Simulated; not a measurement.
# The first electron to leave Np¹²⁺

Aim: remove one electron from each of the outer sub-shells of Np¹²⁺ ([Hg] 6p(1/2: 1, 3/2: 0)) in turn, let the ion relax, and find the cheapest removal. The parent's configuration is the lowest that an earlier search found at this level.

Method: Dirac Kohn-Sham, PBE, spin-unpolarised, spherical densities, finite nucleus. Code: a radial shooting solver on a logarithmic mesh, Libxc functionals.

7 further runs of the same task are left out: 1 that didn't finish, 6 set aside as unsound or not needed.

**1. The atom as given**

- element: neptunium (Z = 93)
- charge: +12
- electrons: 81
- configuration: [Hg] 6p(1/2: 1, 3/2: 0)
- nuclear rms radius: 5.7436 fm

In the logs a row gives level, spin channel, occupation and eigenvalue; Etot, Ekin, Encl (electron-nucleus), Eh (Hartree) and Exc are energies, all in hartree; err is the last residual, it the number of iterations.

A shell typed twice in an input gives the lower j, then the higher j.

**2. The parent, Np¹²⁺**

The parent was computed earlier with the same settings: E = -28824.722966 hartree. Its outer levels (eV):

| level | occupation | energy (eV) |
| --- | --- | --- |
| 5s1/2 | 2 | -509.95 |
| 5p1/2 | 2 | -446.39 |
| 5p3/2 | 4 | -386.10 |
| 5d3/2 | 4 | -291.08 |
| 5d5/2 | 6 | -281.62 |
| 6s1/2 | 2 | -212.02 |
| 6p1/2 | 1 | -188.91 |
| 6p3/2 | 0 | -172.41 |

**3. Remove 6p1/2: [Hg]**

Input:

```text
Z 93
configuration [Hg]
relativity Dirac
functional pbe,pbe
spin unpolarised
j_filling energy
nucleus finite rms 5.7436 fm
c 137.035999084
```

The program printed:

```text
1s1/2   1   2.0000       -4371.30969394
2s1/2   1   2.0000        -826.22274180
2p1/2   1   2.0000        -798.14671772
2p3/2   1   4.0000        -649.72921577
3s1/2   1   2.0000        -215.20845761
3p1/2   1   2.0000        -202.23845817
3p3/2   1   4.0000        -167.94152945
3d3/2   1   4.0000        -147.15406413
3d5/2   1   6.0000        -140.23496152
4s1/2   1   2.0000         -60.97928827
4p1/2   1   2.0000         -55.07659865
4p3/2   1   4.0000         -46.06998601
4d3/2   1   4.0000         -36.60646051
4d5/2   1   6.0000         -34.95279505
4f5/2   1   6.0000         -22.51904749
4f7/2   1   8.0000         -22.08268884
5s1/2   1   2.0000         -19.48592413
5p1/2   1   2.0000         -17.14783559
5p3/2   1   4.0000         -14.92336753
5d3/2   1   4.0000         -11.42028091
5d5/2   1   6.0000         -11.06911471
6s1/2   1   2.0000          -8.42018848
Etot -28817.4758115328
Ekin 35454.43758571545
Encl -73884.27092674082
Eh 10092.690682754896
Exc -480.3331532623256
err 1.275580755761544e-09
it 15
```

E − E(parent) = 197.21 eV.

**4. Remove 6s1/2: [Xe] 4f14 5d10 6s1 6p(1/2: 1, 3/2: 0)**

Settings, as their differences from step 3:

```diff
@@ -1,3 +1,3 @@
 Z 93
-configuration [Hg]
+configuration [Xe] 4f14 5d10 6s1 6p1 6p0
 relativity Dirac
```

The program printed:

```text
1s1/2   1   2.0000       -4371.33684335
2s1/2   1   2.0000        -826.25343202
2p1/2   1   2.0000        -798.17626464
2p3/2   1   4.0000        -649.75964442
3s1/2   1   2.0000        -215.24158272
3p1/2   1   2.0000        -202.27137267
3p3/2   1   4.0000        -167.97469932
3d3/2   1   4.0000        -147.18719297
3d5/2   1   6.0000        -140.26818347
4s1/2   1   2.0000         -61.01299064
4p1/2   1   2.0000         -55.11026570
4p3/2   1   4.0000         -46.10354178
4d3/2   1   4.0000         -36.64005063
4d5/2   1   6.0000         -34.98635231
4f5/2   1   6.0000         -22.55273915
4f7/2   1   8.0000         -22.11636475
5s1/2   1   2.0000         -19.51768290
5p1/2   1   2.0000         -17.17922301
5p3/2   1   4.0000         -14.95359467
5d3/2   1   4.0000         -11.44894414
5d5/2   1   6.0000         -11.09728695
6s1/2   1   1.0000          -8.43851497
6p1/2   1   1.0000          -7.57071755
6p3/2   1   0.0000          -6.93598577
Etot -28816.60860025021
Ekin 35453.20546806847
Encl -73879.67730725286
Eh 10090.131736770327
Exc -480.26849783614267
err 1.2733391865040156e-09
it 15
```

E − E(parent) = 220.80 eV.

**5. Remove 5d5/2: [Xe] 4f14 5d(3/2: 4, 5/2: 5) 6s2 6p(1/2: 1, 3/2: 0)**

Settings, as their differences from step 4:

```diff
@@ -1,3 +1,3 @@
 Z 93
-configuration [Xe] 4f14 5d10 6s1 6p1 6p0
+configuration [Xe] 4f14 5d4 5d5 6s2 6p1 6p0
 relativity Dirac
```

The program printed:

```text
1s1/2   1   2.0000       -4371.63536753
2s1/2   1   2.0000        -826.57835268
2p1/2   1   2.0000        -798.49942256
2p3/2   1   4.0000        -650.08521603
3s1/2   1   2.0000        -215.55103519
3p1/2   1   2.0000        -202.58205731
3p3/2   1   4.0000        -168.28290593
3d3/2   1   4.0000        -147.50064838
3d5/2   1   6.0000        -140.58063231
4s1/2   1   2.0000         -61.30308190
4p1/2   1   2.0000         -55.40064261
4p3/2   1   4.0000         -46.39031117
4d3/2   1   4.0000         -36.92769814
4d5/2   1   6.0000         -35.27285966
4f5/2   1   6.0000         -22.83946977
4f7/2   1   8.0000         -22.40248717
5s1/2   1   2.0000         -19.75584391
5p1/2   1   2.0000         -17.41116171
5p3/2   1   4.0000         -15.16559665
5d3/2   1   4.0000         -11.64328630
5d5/2   1   5.0000         -11.28573818
6s1/2   1   2.0000          -8.54125764
6p1/2   1   1.0000          -7.66376710
6p3/2   1   0.0000          -7.01550937
Etot -28813.906952687314
Ekin 35453.56558444802
Encl -73855.88668460539
Eh 10068.12254955971
Exc -479.70840208965706
err 1.434378421708383e-09
it 15
```

E − E(parent) = 294.32 eV.

**6. Remove 5d3/2: [Xe] 4f14 5d(3/2: 3, 5/2: 6) 6s2 6p(1/2: 1, 3/2: 0)**

Settings, as their differences from step 5:

```diff
@@ -1,3 +1,3 @@
 Z 93
-configuration [Xe] 4f14 5d4 5d5 6s2 6p1 6p0
+configuration [Xe] 4f14 5d3 5d6 6s2 6p1 6p0
 relativity Dirac
```

The program printed:

```text
1s1/2   1   2.0000       -4371.66790880
2s1/2   1   2.0000        -826.60654752
2p1/2   1   2.0000        -798.52905626
2p3/2   1   4.0000        -650.11362700
3s1/2   1   2.0000        -215.57435491
3p1/2   1   2.0000        -202.60561117
3p3/2   1   4.0000        -168.30609606
3d3/2   1   4.0000        -147.52402276
3d5/2   1   6.0000        -140.60382245
4s1/2   1   2.0000         -61.32416503
4p1/2   1   2.0000         -55.42175559
4p3/2   1   4.0000         -46.41111051
4d3/2   1   4.0000         -36.94843261
4d5/2   1   6.0000         -35.29345698
4f5/2   1   6.0000         -22.85989455
4f7/2   1   8.0000         -22.42284615
5s1/2   1   2.0000         -19.77021774
5p1/2   1   2.0000         -17.42497043
5p3/2   1   4.0000         -15.17756896
5d3/2   1   3.0000         -11.65381370
5d5/2   1   6.0000         -11.29578462
6s1/2   1   2.0000          -8.54539166
6p1/2   1   1.0000          -7.66741155
6p3/2   1   0.0000          -7.01850945
Etot -28813.54916405113
Ekin 35452.48692401554
Encl -73852.89101289824
Eh 10066.528958712432
Exc -479.6740338808632
err 1.440462523856217e-09
it 15
```

E − E(parent) = 304.05 eV.

**7. Results**

| case | final configuration | Δ-SCF (eV) | −ε of the level emptied (eV) |
| --- | --- | --- | --- |
| remove 6p1/2 | [Hg] | 197.21 | 188.91 |
| remove 6s1/2 | [Xe] 4f14 5d10 6s1 6p(1/2: 1, 3/2: 0) | 220.80 | 212.02 |
| remove 5d5/2 | [Xe] 4f14 5d(3/2: 4, 5/2: 5) 6s2 6p(1/2: 1, 3/2: 0) | 294.32 | 281.62 |
| remove 5d3/2 | [Xe] 4f14 5d(3/2: 3, 5/2: 6) 6s2 6p(1/2: 1, 3/2: 0) | 304.05 | 291.08 |

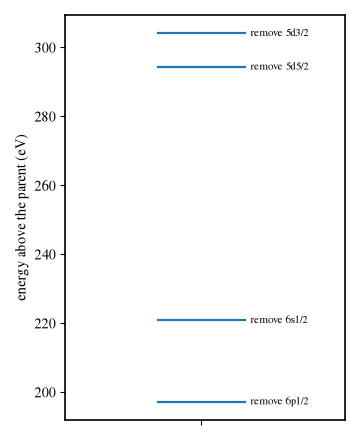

Cost of each removal (blue) and rearrangement (red).

What this shows: The 6p1/2 electron leaves first, at 197.21 eV; the next cheapest, 6s1/2, costs 220.80 eV. 6p1/2 is also the highest occupied level of the parent. NIST lists 196 eV (theoretical), between the same two configurations. Spin polarisation and multiplet splitting are left out, so open shells lie too high by an amount that depends on their filling.

Time and hardware: 5 timed runs behind this took 0.15 to 0.16 s of wall time each (median 0.16 s), on one thread (processor not recorded).
